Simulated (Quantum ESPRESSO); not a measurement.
**FeAs (Westerveldite): which magnetic order is lowest**

A self-consistent run ends on one state, which hangs on the start. Several orders of FeAs (Westerveldite) are started in Quantum ESPRESSO and their energies compared.

Method: PBE; plane waves with GBRV 1.5 PBE potentials, no spin-orbit coupling, in Quantum ESPRESSO 7.5.

**Measured values to reproduce.**

“The interplay between magnetism, structure, and strong electron-phonon coupling in binary FeAs under pressure” (2010, arxiv:1012.1391) quotes from earlier work for FeAs, orthorhombic MnP-type (high-quality samples, literature value): moment (Fe moment in the incommensurate spin-density-wave state) 0.5 μB [Literature value for a non-collinear incommensurate spin-density wave; moment is …].

This is a report of a sequence of runs, with most program output left out.

The database entry behind the starting cell differs from later determinations by our own check (old inner coordinates), so it need not match the best structure at ambient conditions.

## (1) The structure

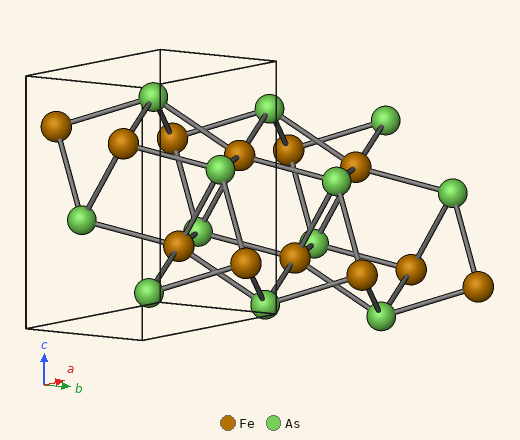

The cell as given, from a free direction (iron orange, arsenic green). 1×3×1 cells are drawn.

The cell comes from the Crystallography Open Database.

## (2) Run 1 (ferro ++++)

The signs are those of the starting moments on the seeded atoms, the atoms that are given a moment.

File pw.in:

```
&CONTROL
  calculation = 'scf'
  prefix = 'pwscf'
  outdir = './tmp'
  pseudo_dir = './pseudo'
  disk_io = 'nowf'
/
&SYSTEM
  ibrav = 0
  celldm(1) = 8
  nat = 8
  ntyp = 2
  ecutwfc = 40
  ecutrho = 280
  nbnd = 60
  occupations = 'smearing'
  smearing = 'fd'
  degauss = 0.00367493
  nspin = 2
  starting_magnetization(1) = 0.175
  starting_magnetization(2) = 0
/
&ELECTRONS
  conv_thr = 1.6d-08
  electron_maxstep = 150
  mixing_beta = 0.3
/
ATOMIC_SPECIES
Fe     55.8450 fe_pbe_v1.5.uspp.F.UPF
As     74.9216 as_pbe_v1.uspp.F.UPF
CELL_PARAMETERS alat
   1.2847775489799    0.0000000000000    0.0000000000000
   0.0000000000000    0.7967557772953    0.0000000000000
   0.0000000000000    0.0000000000000    1.4239086349055
ATOMIC_POSITIONS crystal
Fe      0.9900000000    0.7500000000    0.1900000000
Fe      0.0100000000    0.2500000000    0.8100000000
Fe      0.5100000000    0.2500000000    0.6900000000
Fe      0.4900000000    0.7500000000    0.3100000000
As      0.8000000000    0.7500000000    0.5800000000
As      0.2000000000    0.2500000000    0.4200000000
As      0.7000000000    0.2500000000    0.0800000000
As      0.3000000000    0.7500000000    0.9200000000
K_POINTS automatic
6 10 6 0 0 0
```

Command:

```sh
OMP_NUM_THREADS=1 mpirun -n 4 pw.x -nk 4 -in pw.in > pw.out
```

Wall time 3.2 min (4 MPI ranks of Intel Xeon 6975P-C (Granite Rapids), shared host); peak memory 1 GiB; 13 min of CPU time.

Spin moment in the atom's sphere by atom:

| atom | spin moment in the atom's sphere (μB) |
| --- | --- |
| Fe1 | 0.833 |
| Fe2 | 0.833 |
| Fe3 | 0.833 |
| Fe4 | 0.833 |
| As5 | -0.041 |
| As6 | -0.041 |
| As7 | -0.041 |
| As8 | -0.041 |

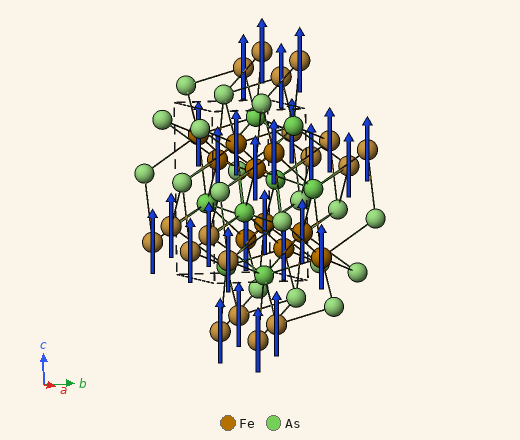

Spin moment in the atom's sphere as arrows, the longest 0.833 μB. Up and down stand for the sign. Arrows give size and sign along the axis of quantisation, drawn up and down the page. 2×1×1 cells are drawn. Some periodic images of atoms are drawn too.

This step gave:

- smearing term TS: 0.06721 eV
- magnetization: 3.069 μB
- absolute magnetization: 3.824 μB
- final state: ferromagnetic

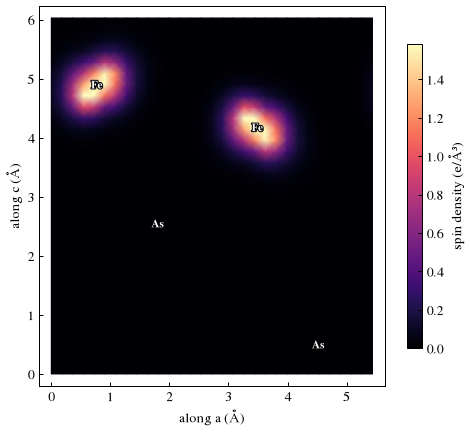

Spin density in the ac plane at fractional y = 0.250, with atoms of Fe and As within 0.2 Å of it. The map starts off the cell's origin, so that atoms lie inside it.

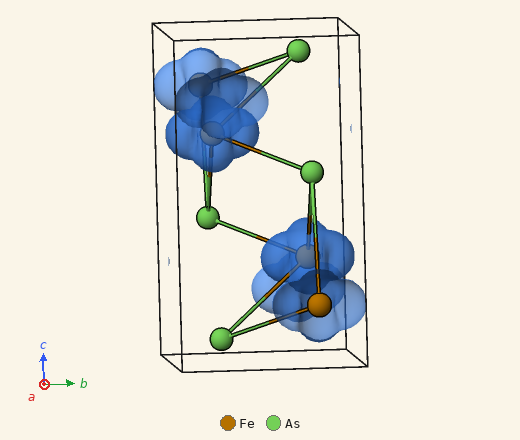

Surface of spin density = 0.14 e/Å³, which holds about 70 % of the integral of its size.

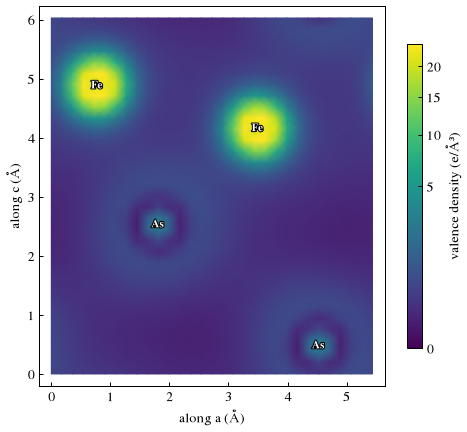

Valence density in the ac plane at fractional y = 0.250, with atoms of Fe and As within 0.2 Å of it. It is the smooth field of the valence electrons, not physical close to the nuclei. The map starts off the cell's origin, so that atoms lie inside it. The colour scale is stretched toward low values.

## (3) Run 2 (antiferro ++−−)

pw.in: that of step 2 with these lines changed.

```diff
@@ -11,6 +11,6 @@
   nat = 8
-  ntyp = 2
+  ntyp = 3
   ecutwfc = 40
   ecutrho = 280
-  nbnd = 60
+  nbnd = 55
   occupations = 'smearing'
@@ -20,3 +20,4 @@
   starting_magnetization(1) = 0.175
-  starting_magnetization(2) = 0
+  starting_magnetization(2) = -0.175
+  starting_magnetization(3) = 0
 /
@@ -28,3 +29,4 @@
 ATOMIC_SPECIES
-Fe     55.8450 fe_pbe_v1.5.uspp.F.UPF
+Fe1    55.8450 fe_pbe_v1.5.uspp.F.UPF
+Fe2    55.8450 fe_pbe_v1.5.uspp.F.UPF
 As     74.9216 as_pbe_v1.uspp.F.UPF
@@ -35,6 +37,6 @@
 ATOMIC_POSITIONS crystal
-Fe      0.9900000000    0.7500000000    0.1900000000
-Fe      0.0100000000    0.2500000000    0.8100000000
-Fe      0.5100000000    0.2500000000    0.6900000000
-Fe      0.4900000000    0.7500000000    0.3100000000
+Fe1     0.9900000000    0.7500000000    0.1900000000
+Fe1     0.0100000000    0.2500000000    0.8100000000
+Fe2     0.5100000000    0.2500000000    0.6900000000
+Fe2     0.4900000000    0.7500000000    0.3100000000
 As      0.8000000000    0.7500000000    0.5800000000
```

Run time: 3 min. Hardware: 4 MPI ranks; peak memory 1.2 GiB.

Spin moment in the atom's sphere by atom:

| atom | spin moment in the atom's sphere (μB) |
| --- | --- |
| Fe1 | 1.13 |
| Fe2 | 1.13 |
| Fe3 | -1.13 |
| Fe4 | -1.13 |
| As5 | 0.00 |
| As6 | 0.00 |
| As7 | 0.00 |
| As8 | 0.00 |

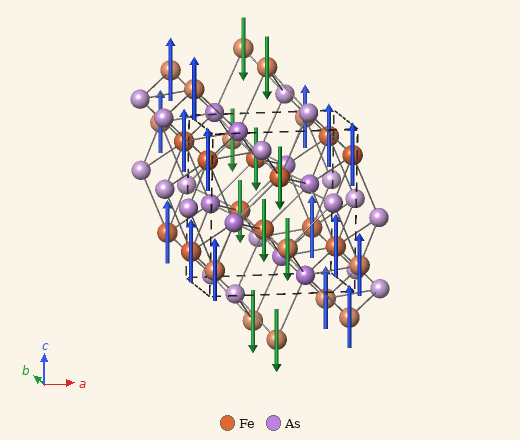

Spin moment in the atom's sphere as arrows, the longest 1.13 μB. Up and down stand for the sign. Arrows give size and sign along the axis of quantisation, drawn up and down the page. The two directions have two colours. 1×2×1 cells are drawn. Some periodic images of atoms are drawn too.

Read from the output:

- smearing term TS: 0.03477 eV
- magnetization: 0 μB
- absolute magnetization: 4.997 μB
- final state: antiferromagnetic

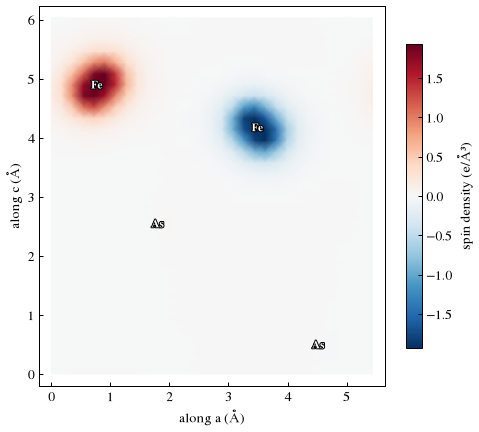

Spin density in the ac plane at fractional y = 0.250, with atoms of Fe and As within 0.2 Å of it. The map starts off the cell's origin, so that atoms lie inside it.

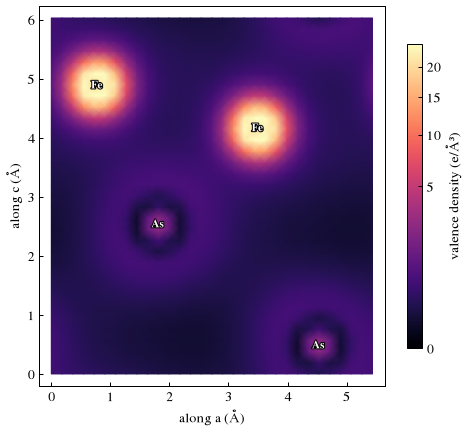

Valence density in the ac plane at fractional y = 0.250, with atoms of Fe and As within 0.2 Å of it. It is the smooth field of the valence electrons, not physical close to the nuclei. The map starts off the cell's origin, so that atoms lie inside it. The colour scale is stretched toward low values.

## (4) Run 3 (antiferro +−+−)

pw.in: that of step 3 with these lines changed.

```diff
@@ -38,4 +38,4 @@
 Fe1     0.9900000000    0.7500000000    0.1900000000
-Fe1     0.0100000000    0.2500000000    0.8100000000
-Fe2     0.5100000000    0.2500000000    0.6900000000
+Fe2     0.0100000000    0.2500000000    0.8100000000
+Fe1     0.5100000000    0.2500000000    0.6900000000
 Fe2     0.4900000000    0.7500000000    0.3100000000
```

The job ended after 2.6 min (4 MPI ranks; peak memory 0.98 GiB).

Spin moment in the atom's sphere by atom:

| atom | spin moment in the atom's sphere (μB) |
| --- | --- |
| Fe1 | 1.36 |
| Fe2 | -1.36 |
| Fe3 | 1.36 |
| Fe4 | -1.36 |
| As5 | -0.01 |
| As6 | 0.01 |
| As7 | -0.01 |
| As8 | 0.01 |

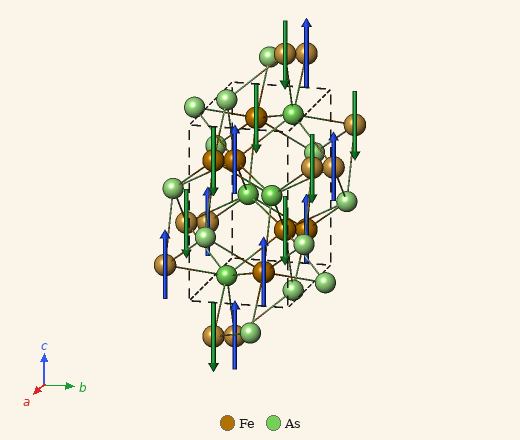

Spin moment in the atom's sphere as arrows, the longest 1.36 μB. Up and down stand for the sign. Arrows give size and sign along the axis of quantisation, drawn up and down the page. The two directions have two colours. Some periodic images of atoms are drawn too.

This step gave:

```yaml
smearing_term_ts: 0.02593 eV
magnetization: 0 μB
absolute_magnetization: 6.026 μB
final_state: antiferromagnetic
```

## (5) Start 4: antiferro +−−+

pw.in: that of step 4 with these lines changed.

```diff
@@ -39,4 +39,4 @@
 Fe2     0.0100000000    0.2500000000    0.8100000000
-Fe1     0.5100000000    0.2500000000    0.6900000000
-Fe2     0.4900000000    0.7500000000    0.3100000000
+Fe2     0.5100000000    0.2500000000    0.6900000000
+Fe1     0.4900000000    0.7500000000    0.3100000000
 As      0.8000000000    0.7500000000    0.5800000000
```

Run time: 2.5 min. Hardware: 4 MPI ranks; peak memory 1.1 GiB; 9.9 min of CPU time.

Numbers from this step:

- smearing term TS: 0.03330 eV
- magnetization: 0 μB
- absolute magnetization: 5.25 μB
- final state: antiferromagnetic
- largest moment: 1.175 μB

## (6) Start 5: ferri +++−

pw.in: that of step 5 with these lines changed.

```diff
@@ -14,3 +14,3 @@
   ecutrho = 280
-  nbnd = 55
+  nbnd = 57
   occupations = 'smearing'
@@ -38,5 +38,5 @@
 Fe1     0.9900000000    0.7500000000    0.1900000000
-Fe2     0.0100000000    0.2500000000    0.8100000000
-Fe2     0.5100000000    0.2500000000    0.6900000000
-Fe1     0.4900000000    0.7500000000    0.3100000000
+Fe1     0.0100000000    0.2500000000    0.8100000000
+Fe1     0.5100000000    0.2500000000    0.6900000000
+Fe2     0.4900000000    0.7500000000    0.3100000000
 As      0.8000000000    0.7500000000    0.5800000000
```

Wall time 5.3 min (4 MPI ranks); peak memory 1.2 GiB.

Read from the output:

```yaml
smearing_term_ts: 0.04088 eV
magnetization: 1.397 μB
absolute_magnetization: 4.875 μB
final_state: ferrimagnetic
largest_moment: 1.410 μB
```

## (7) Run 6 (no spin polarisation)

File pw.in:

```
&CONTROL
  calculation = 'scf'
  prefix = 'pwscf'
  outdir = './tmp'
  pseudo_dir = './pseudo'
  disk_io = 'nowf'
/
&SYSTEM
  ibrav = 0
  celldm(1) = 8
  nat = 8
  ntyp = 2
  ecutwfc = 40
  ecutrho = 280
  nbnd = 55
  occupations = 'smearing'
  smearing = 'fd'
  degauss = 0.00367493
/
&ELECTRONS
  conv_thr = 1.6d-08
  electron_maxstep = 150
  mixing_beta = 0.3
/
ATOMIC_SPECIES
Fe     55.8450 fe_pbe_v1.5.uspp.F.UPF
As     74.9216 as_pbe_v1.uspp.F.UPF
CELL_PARAMETERS alat
   1.2847775489799    0.0000000000000    0.0000000000000
   0.0000000000000    0.7967557772953    0.0000000000000
   0.0000000000000    0.0000000000000    1.4239086349055
ATOMIC_POSITIONS crystal
Fe      0.9900000000    0.7500000000    0.1900000000
Fe      0.0100000000    0.2500000000    0.8100000000
Fe      0.5100000000    0.2500000000    0.6900000000
Fe      0.4900000000    0.7500000000    0.3100000000
As      0.8000000000    0.7500000000    0.5800000000
As      0.2000000000    0.2500000000    0.4200000000
As      0.7000000000    0.2500000000    0.0800000000
As      0.3000000000    0.7500000000    0.9200000000
K_POINTS automatic
6 10 6 0 0 0
```

Wall time 54 s (4 MPI ranks); peak memory 0.71 GiB; 3.6 min of CPU time.

This step gave:

```yaml
smearing_term_ts: 0.1035 eV
final_state: non-magnetic (no spin polarisation)
```

## (8) The states side by side

An order is kept where moments of 0.15 μB or more survive with the typed signs; meshes match where a doubled cell samples the same k points as the first cell.

Ferrimagnetic means that a moment over 0.15 μB on a transition or rare-earth metal, induced ones included, opposes the net moment. Orders:

| start | final state | typed order kept | energy over the lowest (meV a seeded atom) | largest site moment (μB) | net moment (μB a cell of the first run) | mesh matched | CPU time (s) |
| --- | --- | --- | --- | --- | --- | --- | --- |
| ferro ++++ | ferromagnetic | yes | 39.92 | 0.8331 | 3.069 | yes | 761.2 |
| antiferro ++-- | antiferromagnetic | yes | 15.61 | 1.125 | 0 | yes | 721.8 |
| antiferro +-+- | antiferromagnetic | yes | 0 | 1.355 | 0 | yes | 614.3 |
| antiferro +--+ | antiferromagnetic | yes | 10.63 | 1.175 | 0 | yes | 592.9 |
| ferri +++- | ferrimagnetic | yes | 18.49 | 1.41 | 1.397 | yes | 1266 |
| no spin polarisation | non-magnetic | - | 83.11 | 0 | 0 | yes | 216.6 |

## (9) Outcome

```yaml
lowest_state_found: antiferromagnetic (from antiferro +-+-)
largest_site_moment: 1.36 μB
next_state_with_moments: antiferromagnetic, 10.6 meV a seeded atom higher
state_without_moments: 83.1 meV a seeded atom higher
```

What this shows: The smearing terms TS of the orders run from 6.5 to 17 meV a seeded atom, so the differences would change at a smaller width: an order with a larger TS is lowered more by the smearing. Only these 6 starts were compared; other wavevectors, canted and longer-period orders were not. A computed site moment is spin alone and hangs on the region that is counted: the program's spheres do not touch and miss the tail of the moment. Measured moments hold any orbital part as well, and belong to the order of the sample, which need not be the order of this run.

Computed beside measured:

| quantity | measured | in the sphere |
| --- | --- | --- |
| moment (Fe) (μB) | 0.5 | 1.36 (+171.0 %) |

Measured values from arxiv:1012.1391 (2010).

Verdict: The moment is off by +171.0 %. No cell relaxation is part of this session.

[Logs and program files are shortened in this print: banners, set-up blocks, solver, clock and traceback lines can be left out without a mark of their own.]

[Logs are printed without paths, hosts, clocks, repeated set-up lines and the standing remarks that a program may print on its own settings, such as how far it seeks lower states.]

[Hosts, paths, dates, database ids (printed as entryN), source tags and the programs' standing remarks are cut or masked in the printed files.]

[Where a cell is said to come from a database of computed structures, the database is the Materials Project.]
